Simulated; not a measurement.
# TiO2: starts and ends of a spin-polarised SCF

Wanted: the lowest electronic state of TiO2 in this cell. One SCF may end in a higher state, so several starts are tried. TiO₂ is taken in its deposited structure (space group I4_1/amd), 6 atoms in the cell. Source: COD entry 9009086.

Program: an electronic-structure code. Level of theory: DFT PBE+U, PAW, plane waves, scalar-relativistic; U − J = 5.6 eV on Ti d. These are calculated values, not measurements.

## (1) The starting structure

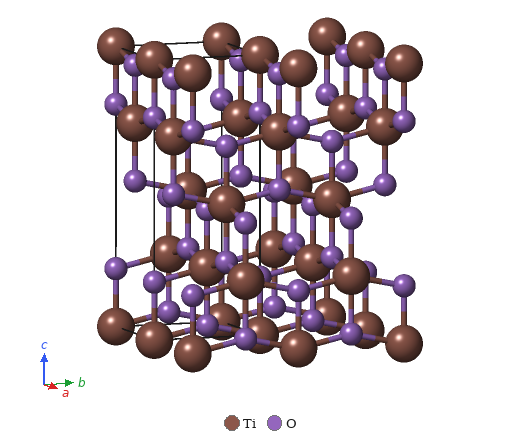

Start, viewed slightly off an axis; titanium brown, oxygen purple. 2×2×1 cells are drawn. Atoms on the faces are drawn again on the opposite ones. The cell drawn here is the conventional one.

As a file:

```cif
data_structure
_symmetry_space_group_name_H-M 'I4_1/amd:1'
_symmetry_Int_Tables_number 141
_cell_length_a 3.7850
_cell_length_b 3.7850
_cell_length_c 9.5140
_cell_angle_alpha 90.000
_cell_angle_beta 90.000
_cell_angle_gamma 90.000
_cell_volume 136.30
loop_
_atom_site_label
_atom_site_type_symbol
_atom_site_symmetry_multiplicity
_atom_site_Wyckoff_symbol
_atom_site_fract_x
_atom_site_fract_y
_atom_site_fract_z
_atom_site_occupancy
Ti1 Ti 4 a 0.00000 0.00000 0.00000 1
O1 O 8 e 0.00000 0.00000 0.20660 1
```

Labels such as O6 number the atoms in the order of the input file.

First come: parallel moments, plain SCF; opposed moments +-, plain SCF; no spin polarisation; spin on, no moments given (the program may seed its own), plain SCF. What is tried next depends on their ends.

“Plain SCF” means no search for lower states. 

Site moments are integrals over atomic spheres and don't add up to the total.

## (2) Parallel moments, plain SCF

File input.yaml:

```yaml
crystal:
  lattice:
    - [-1.8925, 1.8925, 4.757]
    - [1.8925, -1.8925, 4.757]
    - [1.8925, 1.8925, -4.757]
  atoms:
    - { symbol: Ti, position: [0.0, 0.0, 0.0], spin: 1.0 }
    - { symbol: Ti, position: [0.75, 0.25, 0.5], spin: 1.0 }
    - { symbol: O, position: [0.2066, 0.2066, 0.0] }
    - { symbol: O, position: [0.9566, 0.4566, 0.5] }
    - { symbol: O, position: [0.5434, 0.0434, 0.5] }
    - { symbol: O, position: [0.7934, 0.7934, 0.0] }
magnetization:
  spin_polarized: true
hamiltonian:
  xc: pbe
  pseudopotentials: { kind: paw }
  hubbard: { sites: [{ species: Ti, l: d, u_eff: 5.6 }] }
basis:
  ecutwfc: 420
kpoints:
  mp_grid: { grid: [5, 5, 7] }
scf:
  occupations: { method: fermi_dirac, width: 0.05 }
  lower_state_search: "off"
output:
  forces: true
  stress: true
```

What it wrote, cut to the lines that bear on the results:

```text
Warning: crystal.symmetry: narrowed to the stabiliser of the k-point mesh — unitary ops 16 → 4; excluded 12 operations that carry a point of the 5×5×7 mesh (shift [0, 0, 0]) off the mesh (the run samples exactly the mesh kpoints.mp_grid names, as under crystal.symmetry.detect: false, and [...]
basis.fft_grid_basis auto: the FFT boxes are laid along the combinations [[1, 0, 1], [0, 1, 1], [0, 0, 1]] of the cell's own vectors, 3.785, 3.785 and 5.458 Å long. The dense box has 27×27×40 points. Along the cell's own vectors, as sized, it would have 40×40×40, 2.19 times as many. [...]
Ti: projections on atomic orbitals take those of the free atom [Ne] 3s2 3p6 3d2 4s2, of charge +0.00 (hamiltonian.pseudopotentials.projection_atoms); the dataset's partial waves leave at most 4.1e-7 of an orbital's norm unspanned inside its sphere
O: projections on atomic orbitals take those of the free atom [He] 2s2 2p4, of charge +0.00 (hamiltonian.pseudopotentials.projection_atoms); the dataset's partial waves leave at most 1.9e-8 of an orbital's norm unspanned inside its sphere
[...]
Pseudopotentials: kind: paw
Pseudopotential: Ti, paw, valence charge 12, recommended cutoff 420 eV (normal), Ti.paw
Pseudopotential: O, paw, valence charge 6, recommended cutoff 420 eV (normal), O.paw
Functional definition: PBE
[...]
Crystal: 6 atoms, lattice volume = 68.150 Å³
Basis set: ecut = 420 eV, 1323 PW (Γ), FFT grids on a1+a3, a2+a3, a3, exchange–correlation on 54×54×80 points (8 copies of the dense FFT grid, shifted against one another)
Bands: 31, of which v1, the nominal top of the filled ones, is band 24 counted from 1 (23 counted from 0)
Symmetry: 4 space group operations
k-points: 54 of 175
[...]
spin-set hold released at iteration 7 (site moments contracting): the magnetisation degrees of freedom join the quasi-Newton model from the next iteration; the mixer history was flushed
[...]
SCF iter  16: F=-7268.211078 eV  HF=-7268.211078 eV  |F-HF|=6.37e-12  |Δ(HF+E_count)|=  2.15e-10  Δρ=1.46e-7 (↑1.46e-7 ↓1.34e-7)  dr2=1.18e-11  dr2_m=8.39e-12  M=0.000 μB ∫|m|=0.000 μB  ethr=1.00e-12  ⟨swp⟩=1.0  Hψ=9928  notcnv=0
WARN: the starting moments were not kept: the SCF closed with an absolute magnetisation of 3.6e-6 μB, where they sum to 2 μB in size (2 sites). That is at most 0.1 of that sum. Measured as dr2_m measures the in/out step, that magnetisation stands 2.0e-12 eV from none, at or under the [...]
SCF converged after 16 iterations
Magnetization: 0.0000 μB (24.0000 up, 24.0000 down)
Absolute magnetization: 0.0000 μB (∫|ρ↑−ρ↓|, with the PAW one-centre terms)
Spin contamination: 0.0000 ħ² per cell (⟨S²⟩ above its minimum at these occupations)
Per-site moments (μB) at R_I (Å): [(2.0037415277949283e-7, 0.7990210114819828), (2.003741527112565e-7, 0.7990210114819828), (9.221812232637973e-8, 0.7990210114819828), (9.221812248518224e-8, 0.7990210114819828), (9.221812224890794e-8, 0.7990210114819828), (9.221812236709567e-8, 0.7990210114819828)]
Free energy (F): -7268.211078 eV
[...]
E sigma→0 (E₀):  -7268.211078 eV
Fermi energy:    9.258766 eV
[...]
--- Forces (eV/Å), atoms counted from 1 ---
  atom   1  Ti     0.00002342    -0.00002342    -0.00000000
  atom   2  Ti    -0.00002342     0.00002342     0.00000000
  atom   3  O      0.00000239    -0.00001158     0.29597809
  atom   4  O     -0.00001158     0.00000239     0.29597809
  atom   5  O     -0.00000239     0.00001158    -0.29597809
  atom   6  O      0.00001158    -0.00000239    -0.29597809
[...]
--- Stress (GPa, compression-positive) ---
        9.801603      -0.000707       0.000468
       -0.000707       9.801603       0.000468
        0.000468       0.000468      13.033519
  P = ⅓ Tr σ = 10.8789 GPa (108.789 kbar)
Occupation matrices written to <dir>
```

Wall time 4.6 s (2 threads of an x86-64 CPU, shared host); peak memory 0.61 GiB.

End: non-magnetic, a gap of 2.96 eV on the k-mesh.

## (3) Opposed moments +-, plain SCF

Edit input.yaml of step 2 so:

```diff
@@ -7,3 +7,3 @@
     - { symbol: Ti, position: [0.0, 0.0, 0.0], spin: 1.0 }
-    - { symbol: Ti, position: [0.75, 0.25, 0.5], spin: 1.0 }
+    - { symbol: Ti, position: [0.75, 0.25, 0.5], spin: -1.0 }
     - { symbol: O, position: [0.2066, 0.2066, 0.0] }
```

What it wrote, cut to the lines that bear on the results:

```text
Warning: crystal.symmetry: narrowed to the stabiliser of the k-point mesh — unitary ops 8 → 2, anti-unitary 8 → 2; excluded 12 operations that carry a point of the 5×5×7 mesh (shift [0, 0, 0]) off the mesh (the run samples exactly the mesh kpoints.mp_grid names, as under [...]
[... 15 lines as in an earlier run ...]
Symmetry: 2 space group operations
k-points: 54 of 175 (time reversal used)
[... 6 lines as in an earlier run ...]
Starting moments: Σ|m| = 2 μB on 2 of 6 sites
[... 2 lines as in an earlier run ...]
SCF iter   1: F=—  HF=-7268.743908 eV  |F-HF|=—  |Δ(HF+E_count)|=         —  Δρ=6.49e-2 (↑6.49e-2 ↓6.49e-2)  dr2=7.70e0  dr2_m=9.63e-1  M=0.000 μB ∫|m|=0.583 μB  β_m=0.30  ethr=3.10e-3  ⟨swp⟩=5.8  Hψ=13588  notcnv=0
[...]
spin-set hold released at iteration 7 (site moments contracting): the magnetisation degrees of freedom join the quasi-Newton model from the next iteration; the mixer history was flushed
[...]
SCF iter  18: F=-7268.211078 eV  HF=-7268.211078 eV  |F-HF|=2.73e-12  |Δ(HF+E_count)|=  7.68e-10  Δρ=1.12e-7 (↑1.12e-7 ↓9.17e-8)  dr2=4.35e-12  dr2_m=4.45e-12  M=0.000 μB ∫|m|=0.000 μB  ethr=1.00e-12  ⟨swp⟩=1.0  Hψ=9098  notcnv=0
WARN: the starting moments were not kept: the SCF closed with an absolute magnetisation of 3.0e-6 μB, where they sum to 2 μB in size (2 sites). That is at most 0.1 of that sum. Measured as dr2_m measures the in/out step, that magnetisation stands 1.6e-12 eV from none, at or under the [...]
SCF converged after 18 iterations
Magnetization: 0.0000 μB (24.0000 up, 24.0000 down)
Absolute magnetization: 0.0000 μB (∫|ρ↑−ρ↓|, with the PAW one-centre terms)
Spin contamination: 0.0000 ħ² per cell (⟨S²⟩ above its minimum at these occupations)
Per-site moments (μB) at R_I (Å): [(3.666264703299811e-8, 0.7990210114819828), (-5.83584165193038e-8, 0.7990210114819828), (4.009998374776733e-7, 0.7990210114819828), (-3.726126759503413e-7, 0.7990210114819828), (-3.726126760325105e-7, 0.7990210114819828), (4.009998377432088e-7, [...]
Free energy (F): -7268.211078 eV
[...]
E sigma→0 (E₀):  -7268.211078 eV
Fermi energy:    9.258764 eV
[... 30 lines left out: energy terms, forces, stress ...]
Occupation matrices written to <dir>
```

Wall time 6.9 s (2 threads of an x86-64 CPU, shared host); peak memory 0.56 GiB.

Nothing new: the 18 iterations lead to the state found in step 2 (non-magnetic).

## (4) No spin polarisation

Edit input.yaml of step 3 so:

```diff
@@ -6,4 +6,4 @@
   atoms:
-    - { symbol: Ti, position: [0.0, 0.0, 0.0], spin: 1.0 }
-    - { symbol: Ti, position: [0.75, 0.25, 0.5], spin: -1.0 }
+    - { symbol: Ti, position: [0.0, 0.0, 0.0] }
+    - { symbol: Ti, position: [0.75, 0.25, 0.5] }
     - { symbol: O, position: [0.2066, 0.2066, 0.0] }
@@ -12,4 +12,2 @@
     - { symbol: O, position: [0.7934, 0.7934, 0.0] }
-magnetization:
-  spin_polarized: true
 hamiltonian:
```

What it wrote, cut to the lines that bear on the results:

```text
[... 15 lines as in an earlier run ...]
Bands: 30, of which v1, the nominal top of the filled ones, is band 24 counted from 1 (23 counted from 0)
[... 7 lines as in an earlier run ...]
[...]
[... 2 lines as in an earlier run ...]
SCF iter   1: F=—  HF=-7269.486487 eV  |F-HF|=—  |Δ(HF+E_count)|=         —  Δρ=1.06e-1  dr2=8.06e0  ethr=3.10e-3  ⟨swp⟩=4.9  Hψ=6470  notcnv=0
[...]
SCF iter   9: F=-7268.211078 eV  HF=-7268.211078 eV  |F-HF|=3.90e-9  |Δ(HF+E_count)|=   1.85e-7  Δρ=2.92e-6  dr2=6.16e-9  ethr=2.08e-10  ⟨swp⟩=2.9  Hψ=6865  notcnv=0
[...]
SCF converged after 9 iterations
Free energy (F): -7268.211078 eV
[...]
E sigma→0 (E₀):  -7268.211078 eV
Fermi energy:    9.258783 eV
[... 30 lines left out: energy terms, forces, stress ...]
Occupation matrices written to <dir>
```

It took 1.8 s on 2 threads of an x86-64 CPU, shared host; peak memory 0.52 GiB.

This is the state of step 2 again (non-magnetic), after 9 iterations.

## (5) Spin on, no moments given (the program may seed its own), plain SCF

Edit input.yaml of step 4 so:

```diff
@@ -26 +26,3 @@
   stress: true
+magnetization:
+  spin_polarized: true
```

What it wrote, cut to the lines that bear on the results:

```text
Warning: crystal.symmetry: narrowed to the stabiliser of the k-point mesh — unitary ops 16 → 4, anti-unitary 16 → 4; excluded 24 operations that carry a point of the 5×5×7 mesh (shift [0, 0, 0]) off the mesh (the run samples exactly the mesh kpoints.mp_grid names, as under [...]
[... 3 lines as in an earlier run ...]
band count auto-derived: 32 (N_el = 48.0; filled up to band 24; 30 by the electrons, moments and atoms)
[... 11 lines as in an earlier run ...]
Bands: 32, of which v1, the nominal top of the filled ones, is band 24 counted from 1 (23 counted from 0)
[... 10 lines as in an earlier run ...]
SCF iter   1: F=—  HF=-7269.486358 eV  |F-HF|=—  |Δ(HF+E_count)|=         —  Δρ=5.29e-2 (↑5.29e-2 ↓5.29e-2)  dr2=8.06e0  dr2_m=0.00e0  M=0.000 μB ∫|m|=0.000 μB  β_m=0.30  ethr=3.10e-3  ⟨swp⟩=6.0  Hψ=7035  notcnv=0
[...]
SCF iter  13: F=-7268.211078 eV  HF=-7268.211078 eV  |F-HF|=8.55e-11  |Δ(HF+E_count)|=   2.99e-9  Δρ=1.85e-7 (↑1.85e-7 ↓1.85e-7)  dr2=4.21e-11  dr2_m=0.00e0  M=0.000 μB ∫|m|=0.000 μB  ethr=6.10e-12  ⟨swp⟩=1.3  Hψ=4524  notcnv=0
[...]
SCF converged after 13 iterations
an eigenvalue changed by more than its tolerance at an iteration that met the thresholds in force, so the SCF went on 1 time: the last check found none over its tolerance
Magnetization: 0.0000 μB (24.0000 up, 24.0000 down)
Absolute magnetization: 0.0000 μB (∫|ρ↑−ρ↓|)
Spin contamination: 0.0000 ħ² per cell (⟨S²⟩ above its minimum at these occupations)
Per-site moments (μB) at R_I (Å): [(0.0, 0.7990210114819828), (0.0, 0.7990210114819828), (0.0, 0.7990210114819828), (0.0, 0.7990210114819828), (0.0, 0.7990210114819828), (0.0, 0.7990210114819828)]
Free energy (F): -7268.211078 eV
[...]
E sigma→0 (E₀):  -7268.211078 eV
Fermi energy:    9.258766 eV
[... 30 lines left out: energy terms, forces, stress ...]
Occupation matrices written to <dir>
```

Run time: 2.7 s. Hardware: 2 threads of an x86-64 CPU, shared host; peak memory 0.62 GiB.

This is the state of step 2 again (non-magnetic), after 13 iterations.

(Continued in part 2 of 2.)
